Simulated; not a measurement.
## Field-gradient calculation of Cd$_{24}$HSe$_{23}$ (charge +1) (part 1 of 3)

System: Cd$_{24}$HSe$_{23}$ (defect cell, 48 atoms in the cell, total charge +1).
Method: DFT, PBE, plane-wave PAW, default files, scalar-relativistic, no spin polarisation.

The structure derives from an entry of the Crystallography Open Database. It belongs to a series of runs on one base structure; here: H on a Se site, charge +1, host positions.

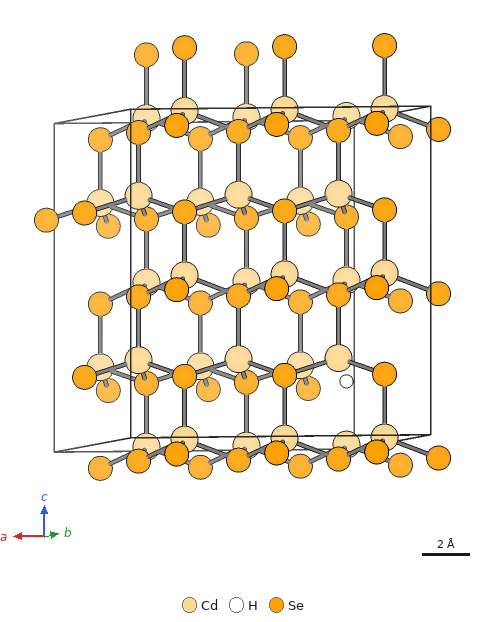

The structure as given in the input (ball-and-stick view of the cell of the calculation, seen at an oblique angle; bonded neighbours outside the cell are drawn too). An atom can appear more than once, as a periodic image.

### Input file
```yaml
crystal:
  lattice:
    - [12.9, 0.0, 0.0]
    - [-4.3, 7.4478184726, 0.0]
    - [0.0, 0.0, 14.04]
  atoms:
    - { symbol: Cd, position: [0.1111111111, 0.3333333334, 0.0] }
    - { symbol: Cd, position: [0.1111111111, 0.3333333334, 0.5] }
    - { symbol: Cd, position: [0.1111111111, 0.8333333334, 0.0] }
    - { symbol: Cd, position: [0.1111111111, 0.8333333334, 0.5] }
    - { symbol: Cd, position: [0.4444444444, 0.3333333334, 0.0] }
    - { symbol: Cd, position: [0.4444444444, 0.3333333334, 0.5] }
    - { symbol: Cd, position: [0.4444444444, 0.8333333334, 0.0] }
    - { symbol: Cd, position: [0.4444444444, 0.8333333334, 0.5] }
    - { symbol: Cd, position: [0.7777777778, 0.3333333334, 0.0] }
    - { symbol: Cd, position: [0.7777777778, 0.3333333334, 0.5] }
    - { symbol: Cd, position: [0.7777777778, 0.8333333334, 0.0] }
    - { symbol: Cd, position: [0.7777777778, 0.8333333334, 0.5] }
    - { symbol: Cd, position: [0.2222222222, 0.1666666666, 0.25] }
    - { symbol: Cd, position: [0.2222222222, 0.1666666666, 0.75] }
    - { symbol: Cd, position: [0.2222222222, 0.6666666666, 0.25] }
    - { symbol: Cd, position: [0.2222222222, 0.6666666666, 0.75] }
    - { symbol: Cd, position: [0.5555555556, 0.1666666666, 0.25] }
    - { symbol: Cd, position: [0.5555555556, 0.1666666666, 0.75] }
    - { symbol: Cd, position: [0.5555555556, 0.6666666666, 0.25] }
    - { symbol: Cd, position: [0.5555555556, 0.6666666666, 0.75] }
    - { symbol: Cd, position: [0.8888888889, 0.1666666666, 0.25] }
    - { symbol: Cd, position: [0.8888888889, 0.1666666666, 0.75] }
    - { symbol: Cd, position: [0.8888888889, 0.6666666666, 0.25] }
    - { symbol: Cd, position: [0.8888888889, 0.6666666666, 0.75] }
    - { symbol: H, position: [0.1111111111, 0.3333333334, 0.1925] }
    - { symbol: Se, position: [0.1111111111, 0.3333333334, 0.6925] }
    - { symbol: Se, position: [0.1111111111, 0.8333333334, 0.1925] }
    - { symbol: Se, position: [0.1111111111, 0.8333333334, 0.6925] }
    - { symbol: Se, position: [0.4444444444, 0.3333333334, 0.1925] }
    - { symbol: Se, position: [0.4444444444, 0.3333333334, 0.6925] }
    - { symbol: Se, position: [0.4444444444, 0.8333333334, 0.1925] }
    - { symbol: Se, position: [0.4444444444, 0.8333333334, 0.6925] }
    - { symbol: Se, position: [0.7777777778, 0.3333333334, 0.1925] }
    - { symbol: Se, position: [0.7777777778, 0.3333333334, 0.6925] }
    - { symbol: Se, position: [0.7777777778, 0.8333333334, 0.1925] }
    - { symbol: Se, position: [0.7777777778, 0.8333333334, 0.6925] }
    - { symbol: Se, position: [0.2222222222, 0.1666666666, 0.4425] }
    - { symbol: Se, position: [0.2222222222, 0.1666666666, 0.9425] }
    - { symbol: Se, position: [0.2222222222, 0.6666666666, 0.4425] }
    - { symbol: Se, position: [0.2222222222, 0.6666666666, 0.9425] }
    - { symbol: Se, position: [0.5555555556, 0.1666666666, 0.4425] }
    - { symbol: Se, position: [0.5555555556, 0.1666666666, 0.9425] }
    - { symbol: Se, position: [0.5555555556, 0.6666666666, 0.4425] }
    - { symbol: Se, position: [0.5555555556, 0.6666666666, 0.9425] }
    - { symbol: Se, position: [0.8888888889, 0.1666666666, 0.4425] }
    - { symbol: Se, position: [0.8888888889, 0.1666666666, 0.9425] }
    - { symbol: Se, position: [0.8888888889, 0.6666666666, 0.4425] }
    - { symbol: Se, position: [0.8888888889, 0.6666666666, 0.9425] }
total_charge: 1
kpoints:
  mp_grid: { grid: [2, 3, 2] }
scf:
  occupations: { method: fermi_dirac, width: 0.01 }
hamiltonian:
  xc: pbe
  pseudopotentials: { kind: paw }
output:
  forces: true
  stress: true
  populations: true
  efg:
    quadrupole_moments_barn: { H: 0.00285783 }
    contact_densities: true
  write_density: true
  write_potential: true
  elf: true
  volumetric_format: npy
```

Machine: 4 threads of Arm Neoverse V2, 24 GiB of memory available, shared host.

Launch command:
```bash
dft run input.yaml --threads 4 --pin off --max-ram 10240MiB --backend cpu --events-out ev --progress --plain --runs-dir out
```

### The program's output
```
Cd: output.efg is read without spin–orbit coupling, which moves field gradients at and beside such atoms by some per cent and up to a factor of two; PAW files take it under magnetization.noncollinear and magnetization.spin_orbit
Engine: dft, aarch64-unknown-linux-gnu
Pseudopotentials: kind: paw
Pseudopotential: Cd, paw, valence charge 20, recommended cutoff 420 eV (normal), Cd.paw
Pseudopotential: H, paw, valence charge 1, recommended cutoff 420 eV (normal), H.paw
Pseudopotential: Se, paw, valence charge 16, recommended cutoff 420 eV (normal), Se.paw
Functional definition: PBE
  parameter kappa = 0.804
  parameter beta = 0.06672455060314922
  exchange = pbe_x(kappa = kappa, mu = beta*pi^2/3)
  correlation = pbe_c(beta = beta)
Crystal: 48 atoms, lattice volume = 1348.919 Å³
Basis set: ecut = 420 eV, 26331 PW (Γ), exchange–correlation on 180×120×192 points (8 copies of the dense FFT grid, shifted against one another)
Bands: 509, of which v1, the nominal top of the filled ones, is band 424 counted from 1 (423 counted from 0)
Symmetry: 1 space group operations
Space group: P1 (ITA 1), of the structure as read, at distance tolerance 1.1e-4 Å
k-points: 8 of 12 (time reversal used)
Non-local potential: Cd, projectors of the file, l = 0: 3, l = 1: 2, l = 2: 2, l = 3: 1
Non-local potential: H, projectors of the file, l = 0: 2, l = 1: 1
Non-local potential: Se, projectors of the file, l = 0: 2, l = 1: 2, l = 2: 3, l = 3: 1
PAW form: soft (Blöchl's): semilocal exchange-correlation on the pseudo side does not see the compensation charge
PAW one-centre angular grid: Cd, 590 points (default); XC on 64 Gauss nodes
PAW one-centre angular grid: H, 110 points (default); XC on 64 Gauss nodes
PAW one-centre angular grid: Se, 590 points (default); XC on 64 Gauss nodes
Initial density: superposition of atomic densities (neutral atoms scaled as one to the charged cell's electrons: chi_scale 0, normalization atom), corrected by the library's trained network
Initial wavefunctions: pseudopotential atomic-orbital guess
Functional: x = pbe(κ = 0.804, μ = 0.2195149727645171), c = pbe(β = 0.06672455060314922)
SCF iter   1: F=—  HF=-323946.311157 eV  |F-HF|=—  |Δ(HF+E_count)|=         —  Δρ=5.78e-3  dr2=4.90e-1  ethr=1.77e-3  ⟨swp⟩=6.0  Hψ=14222  notcnv=0  defer=27
preconditioner: auto → Resta (q_TF=auto, 2.525 Å⁻¹)  ε∞=4.1  [insulator: Δε(μ)=0.911 eV  Ē_g=11.883 eV  σ=0.010 eV  W_gap=1.00  n_scr=376 (ndim 8)  ℏωp=20.9 eV  f_vac=0.202  D(μ)=0.00/eV (n_scr^D=0)  ε∞_Penn≈4.1]
SCF iter   2: F=—  HF=-323946.166645 eV  |F-HF|=—  |Δ(HF+E_count)|=   1.45e-1  Δρ=1.56e-3  dr2=5.02e-2  ethr=5.78e-5  ⟨swp⟩=2.0  Hψ=6248  notcnv=0  defer=640
SCF iter   3: F=—  HF=-323946.152173 eV  |F-HF|=—  |Δ(HF+E_count)|=   1.45e-2  Δρ=7.32e-4  dr2=9.67e-3  ethr=5.92e-6  ⟨swp⟩=2.1  Hψ=4993  notcnv=0  defer=640
SCF iter   4: F=—  HF=-323946.149848 eV  |F-HF|=—  |Δ(HF+E_count)|=   2.32e-3  Δρ=1.37e-4  dr2=4.56e-4  ethr=1.14e-6  ⟨swp⟩=2.0  Hψ=5176  notcnv=0  defer=640
SCF iter   5: F=—  HF=-323946.150021 eV  |F-HF|=—  |Δ(HF+E_count)|=   1.73e-4  Δρ=5.19e-5  dr2=6.73e-5  ethr=5.38e-8  ⟨swp⟩=2.0  Hψ=6054  notcnv=0  defer=640
SCF iter   6: F=—  HF=-323946.149826 eV  |F-HF|=—  |Δ(HF+E_count)|=   1.95e-4  Δρ=2.02e-5  dr2=1.00e-5  ethr=7.93e-9  ⟨swp⟩=2.0  Hψ=6374  notcnv=0  defer=640
SCF iter   7: F=—  HF=-323946.149838 eV  |F-HF|=—  |Δ(HF+E_count)|=   1.23e-5  Δρ=8.04e-6  dr2=1.40e-6  ethr=1.18e-9  ⟨swp⟩=2.0  Hψ=6056  notcnv=0  defer=640
SCF iter   8: F=—  HF=-323946.149841 eV  |F-HF|=—  |Δ(HF+E_count)|=   2.53e-6  Δρ=2.75e-6  dr2=1.58e-7  ethr=1.65e-10  ⟨swp⟩=2.0  Hψ=6056  notcnv=0  defer=640
SCF iter   9: F=-323946.149841 eV  HF=-323946.149841 eV  |F-HF|=2.71e-8  |Δ(HF+E_count)|=   4.90e-7  Δρ=1.07e-6  dr2=2.48e-8  ethr=1.18e-11  ⟨swp⟩=13.9  Hψ=30186  notcnv=0
SCF 1 converged in 9 iterations: F = -323946.149841 eV  dr2 = 2.48e-8
  greatest PAW one-centre occupation: 1.000 electrons in one spin orbital (limit 2), on the Cd atom at site 2 (counted from 0), in its partial waves of l = 0
```

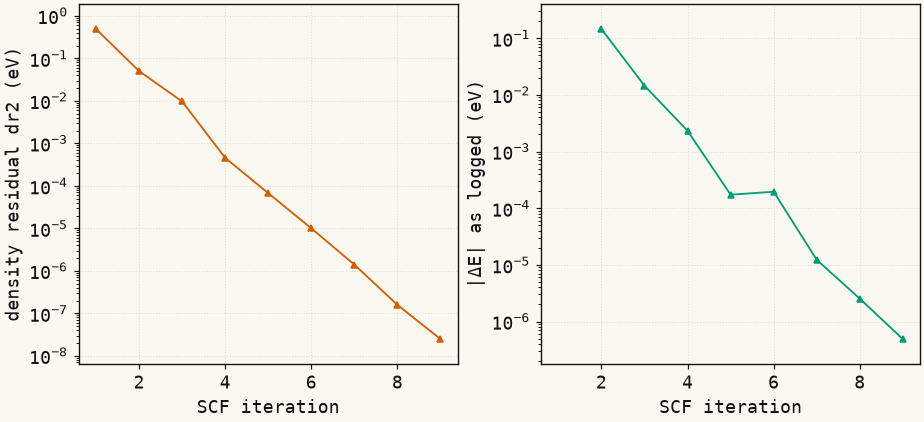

Convergence of the self-consistent field: density residual dr2 and size of the energy change against the SCF iteration. The residual falls at every step.

```
SCF converged after 9 iterations
Free energy (F): -323946.149841 eV
Harris-Foulkes:  -323946.149841 eV  (|F-HF|=2.71e-8)
Internal energy: -323946.149841 eV  (E = F + TS)
E sigma→0 (E₀):  -323946.149841 eV
Fermi energy:    7.712973 eV
--- Per-component energies (eV) ---
  E_band       = -21150.398363
  E_kinetic    = 14855.161562
  E_local      = -152809.996946  (includes V_loc(G=0)·N_el)
  E_nonlocal   = -12898.628188
  E_hartree    = 72605.923645
  E_xc         = -6640.740741
  E_vxc        = -7579.778367  (∫ρ·V_xc dr)
  E_paw        = -141961.070106  (= ΣΔE_a)
  E_vpaw       = -7928.990881  (= ΣTr[D̂ρ^β])
  E_aug_tail   = -0.014226  (compensation charges beyond the density's cutoff)
  E_ewald      = -97096.784842
  E_smearing   = -0.000000  (= −TS)
  E_closure    = -0.000000  (closes the sum)
  E_deformation_potential = 12.850188  (in the stress; not in F)
  Σ components = -323946.149841   (vs F -323946.149841, Δ=0.00e0)
--- Forces (eV/Å), atoms counted from 1 ---
  atom   1  Cd    -0.01643854    -0.00761717     0.14563438
  atom   2  Cd    -0.01830458    -0.00806307     0.39415270
  atom   3  Cd    -0.06180371    -0.03730086     0.16973506
  atom   4  Cd    -0.09736642    -0.05911883     0.32668060
  atom   5  Cd     0.06481426     0.04265611     0.19203489
  atom   6  Cd     0.08023044     0.06442411     0.32866457
  atom   7  Cd     0.06767101     0.03385538     0.20169260
  atom   8  Cd     0.09323168     0.03571100     0.32538203
  atom   9  Cd    -0.05036932     0.02745823     0.19482440
  atom  10  Cd    -0.06002630     0.04774378     0.33012051
  atom  11  Cd    -0.00659948    -0.06015477     0.20570235
  atom  12  Cd     0.00436881    -0.08010597     0.32715303
  atom  13  Cd    -0.21592852     0.22710691     0.30678165
  atom  14  Cd    -0.00713764     0.02676540     0.14397936
  atom  15  Cd     0.10591926    -0.29496247     0.29848033
  atom  16  Cd     0.01964009    -0.01951216     0.14576815
  atom  17  Cd    -0.01666234    -0.04318413     0.46734772
  atom  18  Cd    -0.00006368    -0.00023077     0.24016861
  atom  19  Cd    -0.03583330     0.01040092     0.42521268
  atom  20  Cd     0.00024604     0.00041973     0.24717879
  atom  21  Cd     0.24262879     0.11855470     0.26810360
  atom  22  Cd     0.00701132     0.00378466     0.15214153
  atom  23  Cd    -0.05895334    -0.01724059     0.40913608
  atom  24  Cd    -0.01984757    -0.01114761     0.24454826
  atom  25  H      0.01158984     0.00614287     0.10966824
  atom  26  Se     0.00354061     0.00146514    -0.28688484
  atom  27  Se    -0.07199568    -0.03998746    -0.34958129
  atom  28  Se     0.03420567     0.02048697    -0.28354359
  atom  29  Se    -0.23136592     0.04880022    -0.32270130
  atom  30  Se    -0.03040594    -0.02457155    -0.28435579
  atom  31  Se    -0.11425061    -0.24674831    -0.32159201
  atom  32  Se    -0.03652021    -0.01408101    -0.28398837
  atom  33  Se     0.21699122     0.03224436    -0.31990526
  atom  34  Se     0.02633754    -0.01399748    -0.28300350
  atom  35  Se     0.17466543     0.20010507    -0.31824010
  atom  36  Se     0.00153602     0.03002527    -0.28238014
  atom  37  Se    -0.15113101     0.07143663    -0.54745021
  atom  38  Se    -0.11433085     0.05246048     0.02298296
  atom  39  Se    -0.01702796    -0.16677495    -0.54416385
  atom  40  Se    -0.01413959    -0.12665781     0.02022414
  atom  41  Se    -0.01070581    -0.01178875    -0.34554455
  atom  42  Se    -0.01003108    -0.01215230    -0.21909441
  atom  43  Se    -0.01097490    -0.00016197    -0.33798303
  atom  44  Se    -0.00730581     0.00219166    -0.22766211
  atom  45  Se     0.15510654     0.09184212    -0.53471943
  atom  46  Se     0.12589508     0.07413460     0.01433003
  atom  47  Se     0.02560764     0.01331869    -0.33879231
  atom  48  Se     0.02428346     0.01202561    -0.22627721
  max |Σ_I F_I| component: 3.41e-5 eV/Å
--- Stress (GPa, compression-positive) ---
        3.133632      -0.021281      -0.001568
       -0.021281       3.144699      -0.001044
       -0.001568      -0.001044       1.156730
  P = ⅓ Tr σ = 2.4784 GPa (24.784 kbar)
```

Cost: the run behind this (48 atoms in its input) took 6.3 min (wall time) on 4 threads of Arm Neoverse V2. The machine was shared, and the program was a development build.
